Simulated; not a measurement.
# Run report: Si4Cl, single-point calculation (part 1 of 2)

- system: Si4Cl (slab, 5 atoms in the cell)
- method: DFT PBE+D3(BJ), scalar-relativistic, plane waves, PAW, PAW set soft_1, spin-polarised

The structure derives from an entry of the Crystallography Open Database. Figures and captions count atoms from 1; the log counts them from 0 in places.

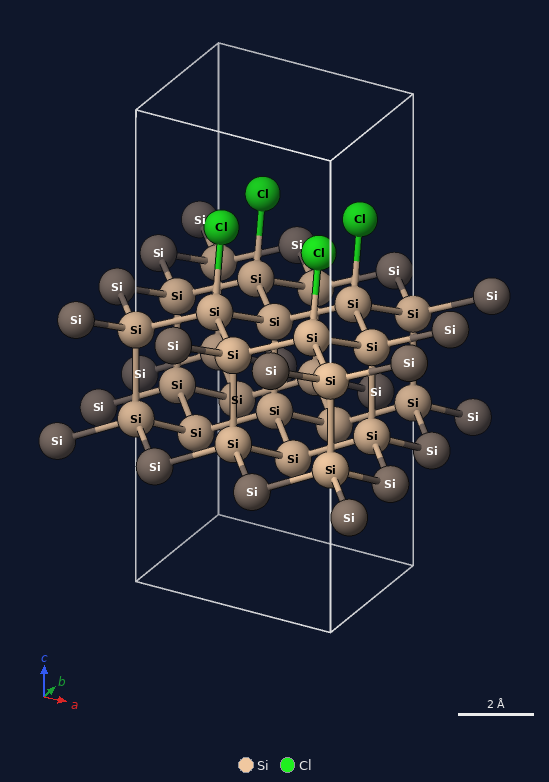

Figure 1. The structure (ball-and-stick view of the 2 × 2 repeat of the cell, with the vacuum cut short, seen slightly off an axis; neighbours outside the cell are drawn fainter). Near neighbours in the crystal (not all of them lie inside the picture): Si has 3 Si at 2.35 Å; Si has 4 Si at 2.31 to 2.47 Å; Si has 1 Cl at 2.29 Å and 3 Si at 2.31 Å; Cl has 1 Si at 2.29 Å.

**Key numbers**

```csv
quantity,value
outcome,converged
electrons treated,23
free energy,−3623.5965 eV
"work function, top face",6.46 eV
"work function, bottom face",4.73 eV
Fermi energy,−1.345 eV
gap on the k-point mesh,0.31 eV
net moment of the cell,1.00 μB
integrated absolute moment,1.04 μB
work function (upper face),6.46 eV
largest force (length of the vector),2.370 eV/Å
hardware,"1 thread of Arm Neoverse N1, 98 GiB of memory available, shared host"
wall time,2.5 min
peak memory,0.61 GiB
```

Warnings of the run: the exchange-correlation potential is rough where the density is thin.

**The input**
```yaml
crystal:
  lattice:
    - [3.8333442603, 0.0, 0.0]
    - [-1.9166721302, 3.3197735109, 0.0]
    - [0.0, 0.0, 21.0083834853]
  atoms:
    - { symbol: Si, position: [0.3333333333, 0.6666666667, 0.1904001801] }
    - { symbol: Si, position: [0.0, 0.0, 0.2276461739] }
    - { symbol: Si, position: [0.0, 0.0, 0.3452231042] }
    - { symbol: Si, position: [0.6666666667, 0.3333333333, 0.3764394101] }
    - { symbol: Cl, position: [0.6666666667, 0.5, 0.4811595091], spin: 1.0 }
basis:
  ecutwfc: 420
kpoints:
  mp_grid: { grid: [9, 9, 1] }
hamiltonian:
  xc: pbe
  pseudopotentials: { kind: paw, paw: { folder: soft_1 } }
  dispersion: d3bj
scf:
  occupations: { method: gaussian, width: 0.05 }
output:
  forces: true
  eigenvalues: true
  populations: true
  write_density: true
  write_potential: true
  elf: true
  volumetric_format: npy
magnetization:
  spin_polarized: true
efield:
  axis: 3
  dipole_correction: true
  ramp_width: 0.04
```

Launch command:
```bash
dft run input.yaml --threads 1 --pin off --max-ram 3072MiB --backend cpu --events-out ev --progress --plain --runs-dir out
```

**Log**
```
Engine: dft, aarch64-unknown-linux-gnu
Pseudopotentials: kind: paw
Pseudopotential: Si, paw, valence charge 4, recommended cutoff 420 eV (normal), [file]
Pseudopotential: Cl, paw, valence charge 7, recommended cutoff 420 eV (normal), [file]
Functional definition: PBE
  parameter kappa = 0.804
  parameter beta = 0.06672455060314922
  exchange = pbe_x(kappa = kappa, mu = beta*pi^2/3)
  correlation = pbe_c(beta = beta)
Crystal: 5 atoms, lattice volume = 267.349 Å³
Basis set: ecut = 420 eV, 5195 PW (Γ), exchange–correlation on 54×54×288 points (8 copies of the dense FFT grid, shifted against one another)
Bands: 17, of which v1, the nominal top of the filled ones, is band 12 counted from 1 (11 counted from 0)
Symmetry: 1 space group operations
k-points: 41 of 81 (time reversal used)
Non-local potential: Si, projectors of the file, l = 0: 2, l = 1: 2, l = 2: 1
Non-local potential: Cl, projectors of the file, l = 0: 2, l = 1: 2, l = 2: 1
PAW form: soft (Blöchl's): semilocal exchange-correlation on the pseudo side does not see the compensation charge
PAW one-centre angular grid: Si, 110 points (default); XC on 64 Gauss nodes
PAW one-centre angular grid: Cl, 110 points (default); XC on 64 Gauss nodes
Initial density: superposition of atomic densities (neutral atoms: chi_scale 0, normalization atom)
Starting moments: Σ|m| = 1 μB on 1 of 5 sites
Initial wavefunctions: pseudopotential atomic-orbital guess
Functional: x = pbe(κ = 0.804, μ = 0.2195149727645171), c = pbe(β = 0.06672455060314922)
SCF iter   1: F=—  HF=-3623.809533 eV  |F-HF|=—  |Δ(HF+E_count)|=         —  Δρ=1.81e-2 (↑1.44e-2 ↓1.81e-2)  dr2=2.24e0  dr2_m=2.20e-1  M=0.165 μB ∫|m|=0.256 μB  β_m=0.30  ethr=3.10e-3  p=0.000 e·Å  D=1.44e-7 V/Å  ΔV_dip=-0.00 eV  dr2_dipole=2.55e-1  V_vac-E_F(+/−)=6.27/6.27 eV  ⟨swp⟩=11.2  Hψ=12415  notcnv=0
efield: sawtooth ramp at fractional position 0.8158 (placed from the atoms, in the widest stretch of the axis that holds none; the zero of the levels goes with the place), width 0.0400; the density the first Hamiltonian is built on has a dipole p = 0.000 e·Å; the dipole correction subtracts the counter field D = 1.44e-7 V/Å, which shifts the + side's vacuum level by -0.00 eV against the − side's; the planar-averaged density in the ramp window peaks in size at 2.6e-7 e/Å³
preconditioner: auto → LDOS  [metal: Δε(μ)=0.007 eV  Ē_g=8.056 eV  σ=0.050 eV  W_gap=0.08  n_scr=12 (ndim 8)  ℏωp=10.7 eV  f_vac=0.520  D(μ)=8.41/eV (n_scr^D=68)]
spin=Collinear: LDOS preconditioning applied to the charge; magnetization (m = ρ↑ − ρ↓) channel mixes plain (no charge-response kernel on spin).
SCF iter   2: F=—  HF=-3623.650005 eV  |F-HF|=—  |Δ(HF+E_count)|=   1.60e-1  Δρ=1.29e-2 (↑1.00e-2 ↓1.29e-2)  dr2=1.33e0  dr2_m=1.16e-1  M=0.244 μB ∫|m|=0.306 μB  β_m=0.30  ethr=3.10e-3  p=-0.003 e·Å  D=-1.98e-3 V/Å  ΔV_dip=0.04 eV  dr2_dipole=2.61e-1  V_vac-E_F(+/−)=6.14/6.10 eV  ⟨swp⟩=1.0  Hψ=2050  notcnv=0  defer=4  κ⁻¹=1.0e0(r=1)
SCF iter   3: F=—  HF=-3623.478245 eV  |F-HF|=—  |Δ(HF+E_count)|=   1.72e-1  Δρ=6.31e-3 (↑5.03e-3 ↓6.31e-3)  dr2=4.71e-1  dr2_m=6.22e-2  M=0.357 μB ∫|m|=0.400 μB  β_m=0.30  ethr=3.10e-3  p=-0.020 e·Å  D=-1.32e-2 V/Å  ΔV_dip=0.28 eV  dr2_dipole=2.06e-1  V_vac-E_F(+/−)=5.96/5.68 eV  ⟨swp⟩=3.1  Hψ=2646  notcnv=0  defer=5  κ⁻¹=4.8e-3(r=2)
SCF iter   4: F=—  HF=-3623.495544 eV  |F-HF|=—  |Δ(HF+E_count)|=   1.73e-2  Δρ=5.22e-3 (↑3.62e-3 ↓5.22e-3)  dr2=1.80e-1  dr2_m=3.54e-2  M=0.470 μB ∫|m|=0.501 μB  β_m=0.30  ethr=2.05e-3  p=-0.075 e·Å  D=-5.05e-2 V/Å  ΔV_dip=1.06 eV  dr2_dipole=3.72e-2  V_vac-E_F(+/−)=6.34/5.28 eV  ⟨swp⟩=3.2  Hψ=2999  notcnv=0  defer=67  κ⁻¹=1.0e-3(r=3)
SCF iter   5: F=—  HF=-3623.508354 eV  |F-HF|=—  |Δ(HF+E_count)|=   1.28e-2  Δρ=4.39e-3 (↑2.92e-3 ↓4.39e-3)  dr2=1.45e-1  dr2_m=2.25e-2  M=0.570 μB ∫|m|=0.591 μB  β_m=0.30  ethr=7.82e-4  p=-0.083 e·Å  D=-5.59e-2 V/Å  ΔV_dip=1.17 eV  dr2_dipole=2.61e-2  V_vac-E_F(+/−)=6.37/5.19 eV  ⟨swp⟩=1.0  Hψ=1483  notcnv=0  defer=82  κ⁻¹=8.0e-4(r=4)
SCF iter   6: F=—  HF=-3623.504064 eV  |F-HF|=—  |Δ(HF+E_count)|=   4.29e-3  Δρ=3.15e-3 (↑2.46e-3 ↓3.15e-3)  dr2=3.75e-2  dr2_m=1.59e-2  M=0.677 μB ∫|m|=0.694 μB  β_m=0.30  ethr=6.29e-4  p=-0.112 e·Å  D=-7.58e-2 V/Å  ΔV_dip=1.59 eV  dr2_dipole=2.79e-3  V_vac-E_F(+/−)=6.45/4.86 eV  ⟨swp⟩=2.6  Hψ=2011  notcnv=0  defer=82  κ⁻¹=6.3e-5(r=5)
SCF iter   7: F=—  HF=-3623.522605 eV  |F-HF|=—  |Δ(HF+E_count)|=   1.85e-2  Δρ=2.85e-3 (↑2.26e-3 ↓2.85e-3)  dr2=2.46e-2  dr2_m=1.33e-2  M=0.786 μB ∫|m|=0.799 μB  β_m=0.30  ethr=1.63e-4  p=-0.115 e·Å  D=-7.81e-2 V/Å  ΔV_dip=1.64 eV  dr2_dipole=2.08e-3  V_vac-E_F(+/−)=6.46/4.81 eV  ⟨swp⟩=1.5  Hψ=1623  notcnv=0  defer=82  κ⁻¹=6.2e-5(r=6)
SCF iter   8: F=—  HF=-3623.539785 eV  |F-HF|=—  |Δ(HF+E_count)|=   1.72e-2  Δρ=2.37e-3 (↑2.11e-3 ↓2.37e-3)  dr2=8.26e-3  dr2_m=1.16e-2  M=0.877 μB ∫|m|=0.890 μB  β_m=0.30  ethr=1.07e-4  p=-0.121 e·Å  D=-8.22e-2 V/Å  ΔV_dip=1.73 eV  dr2_dipole=4.55e-4  V_vac-E_F(+/−)=6.45/4.72 eV  ⟨swp⟩=2.6  Hψ=2163  notcnv=0  defer=82  κ⁻¹=5.6e-5(r=7)
SCF iter   9: F=—  HF=-3623.555852 eV  |F-HF|=—  |Δ(HF+E_count)|=   1.61e-2  Δρ=2.09e-3 (↑1.85e-3 ↓2.09e-3)  dr2=3.46e-3  dr2_m=9.25e-3  M=0.938 μB ∫|m|=0.953 μB  β_m=0.30  ethr=3.59e-5  p=-0.118 e·Å  D=-8.01e-2 V/Å  ΔV_dip=1.68 eV  dr2_dipole=4.40e-4  V_vac-E_F(+/−)=6.44/4.75 eV  ⟨swp⟩=2.5  Hψ=2081  notcnv=0  defer=82  κ⁻¹=2.9e-5(r=8)
SCF iter  10: F=—  HF=-3623.569153 eV  |F-HF|=—  |Δ(HF+E_count)|=   1.33e-2  Δρ=1.70e-3 (↑1.63e-3 ↓1.70e-3)  dr2=7.15e-4  dr2_m=6.74e-3  M=0.975 μB ∫|m|=0.992 μB  β_m=1.14  ethr=1.50e-5  p=-0.119 e·Å  D=-8.08e-2 V/Å  ΔV_dip=1.70 eV  dr2_dipole=1.24e-5  V_vac-E_F(+/−)=6.45/4.75 eV  ⟨swp⟩=2.1  Hψ=2223  notcnv=0  defer=82
Mixer restart at iter 10: flushing history
spin-set hold released at iteration 10 (site moments contracting): the magnetisation degrees of freedom join the quasi-Newton model from the next iteration; the mixer history was flushed
SCF iter  11: F=—  HF=-3623.596104 eV  |F-HF|=—  |Δ(HF+E_count)|=   2.70e-2  Δρ=5.07e-4 (↑3.36e-4 ↓5.07e-4)  dr2=2.33e-3  dr2_m=3.29e-4  M=1.000 μB ∫|m|=1.031 μB  β_m=0.34  ethr=3.11e-6  p=-0.119 e·Å  D=-8.06e-2 V/Å  ΔV_dip=1.69 eV  dr2_dipole=7.40e-4  V_vac-E_F(+/−)=6.42/4.73 eV  ⟨swp⟩=3.0  Hψ=3855  notcnv=0  defer=82
density mixer auto → msr1: a metal under ldos (density of states about μ 0.45 of a free-electron gas's, 12 screened modes)
SCF iter  12: F=—  HF=-3623.595909 eV  |F-HF|=—  |Δ(HF+E_count)|=   1.95e-4  Δρ=3.86e-4 (↑2.82e-4 ↓3.86e-4)  dr2=7.43e-4  dr2_m=2.26e-4  M=1.000 μB ∫|m|=1.032 μB  β_m=0.67  ethr=3.11e-6  p=-0.121 e·Å  D=-8.17e-2 V/Å  ΔV_dip=1.72 eV  dr2_dipole=1.58e-4  V_vac-E_F(+/−)=6.45/4.73 eV  ⟨swp⟩=1.2  Hψ=1534  notcnv=0  defer=82
SCF iter  13: F=—  HF=-3623.596465 eV  |F-HF|=—  |Δ(HF+E_count)|=   5.55e-4  Δρ=6.58e-5 (↑6.58e-5 ↓6.58e-5)  dr2=1.04e-4  dr2_m=5.37e-6  M=1.000 μB ∫|m|=1.036 μB  β_m=0.61  ethr=3.11e-6  p=-0.121 e·Å  D=-8.18e-2 V/Å  ΔV_dip=1.72 eV  dr2_dipole=2.76e-5  V_vac-E_F(+/−)=6.45/4.73 eV  ⟨swp⟩=2.1  Hψ=2212  notcnv=0  defer=82
SCF iter  14: F=—  HF=-3623.596460 eV  |F-HF|=—  |Δ(HF+E_count)|=   4.94e-6  Δρ=2.54e-5 (↑2.51e-5 ↓2.54e-5)  dr2=5.22e-6  dr2_m=1.13e-6  M=1.000 μB ∫|m|=1.036 μB  β_m=0.63  ethr=4.51e-7  p=-0.122 e·Å  D=-8.24e-2 V/Å  ΔV_dip=1.73 eV  dr2_dipole=5.58e-8  V_vac-E_F(+/−)=6.47/4.73 eV  ⟨swp⟩=2.6  Hψ=2219  notcnv=0  defer=82
SCF iter  15: F=—  HF=-3623.596506 eV  |F-HF|=—  |Δ(HF+E_count)|=   4.61e-5  Δρ=9.36e-6 (↑9.36e-6 ↓9.27e-6)  dr2=3.66e-7  dr2_m=1.70e-7  M=1.000 μB ∫|m|=1.036 μB  β_m=0.65  ethr=2.27e-8  p=-0.122 e·Å  D=-8.23e-2 V/Å  ΔV_dip=1.73 eV  dr2_dipole=7.73e-12  V_vac-E_F(+/−)=6.46/4.73 eV  ⟨swp⟩=2.2  Hψ=2206  notcnv=0  defer=84
SCF iter  16: F=—  HF=-3623.596507 eV  |F-HF|=—  |Δ(HF+E_count)|=   6.67e-7  Δρ=3.12e-6 (↑3.12e-6 ↓2.47e-6)  dr2=5.07e-8  dr2_m=1.54e-8  M=1.000 μB ∫|m|=1.036 μB  β_m=0.65  ethr=4.35e-10  p=-0.122 e·Å  D=-8.23e-2 V/Å  ΔV_dip=1.73 eV  dr2_dipole=1.26e-9  V_vac-E_F(+/−)=6.46/4.73 eV  ⟨swp⟩=19.7  Hψ=15013  notcnv=0
SCF iter  17: F=—  HF=-3623.596507 eV  |F-HF|=—  |Δ(HF+E_count)|=   5.50e-8  Δρ=1.04e-6 (↑9.96e-7 ↓1.04e-6)  dr2=4.22e-9  dr2_m=2.18e-9  M=1.000 μB ∫|m|=1.036 μB  β_m=0.70  ethr=2.20e-10  p=-0.122 e·Å  D=-8.23e-2 V/Å  ΔV_dip=1.73 eV  dr2_dipole=1.65e-10  V_vac-E_F(+/−)=6.46/4.73 eV  ⟨swp⟩=10.4  Hψ=9950  notcnv=0
SCF iter  18: F=-3623.596507 eV  HF=-3623.596507 eV  |F-HF|=1.41e-9  |Δ(HF+E_count)|=   1.20e-8  Δρ=3.72e-7 (↑3.11e-7 ↓3.72e-7)  dr2=2.02e-10  dr2_m=2.58e-10  M=1.000 μB ∫|m|=1.036 μB  ethr=1.84e-11  p=-0.122 e·Å  D=-8.23e-2 V/Å  ΔV_dip=1.73 eV  dr2_dipole=4.23e-12  V_vac-E_F(+/−)=6.46/4.73 eV  ⟨swp⟩=9.2  Hψ=8890  notcnv=0
SCF 1 converged in 18 iterations: F = -3623.596507 eV  dr2 = 2.02e-10
  greatest PAW one-centre occupation: 0.909 electrons in one spin orbital (limit 2), on the Cl atom at site 4 (counted from 0), in its partial waves of l = 0
```

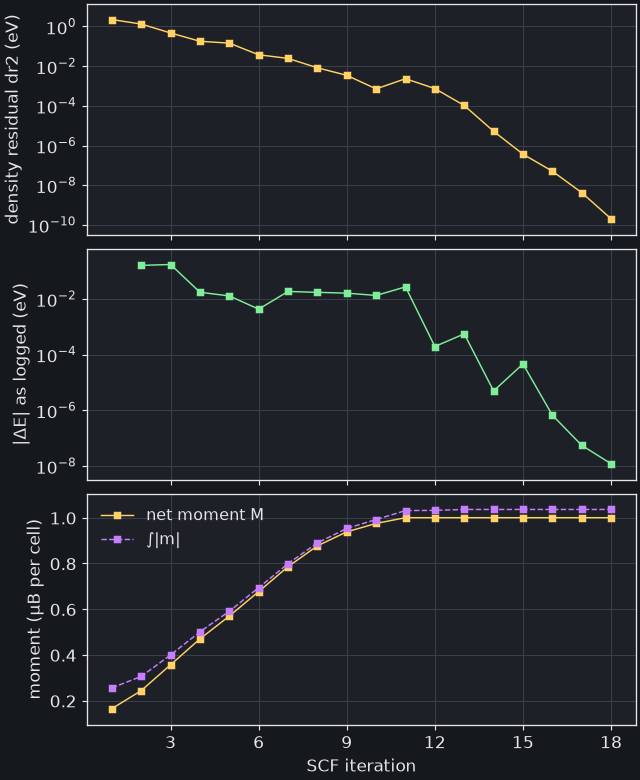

Figure 2. Convergence of the self-consistent field: density residual dr2, size of the energy change and magnetic moment against the SCF iteration. The residual comes down, with one marked jump up, by a factor of about 3, at step 11. The net moment goes from 0.2 to 1.0 μB per cell.
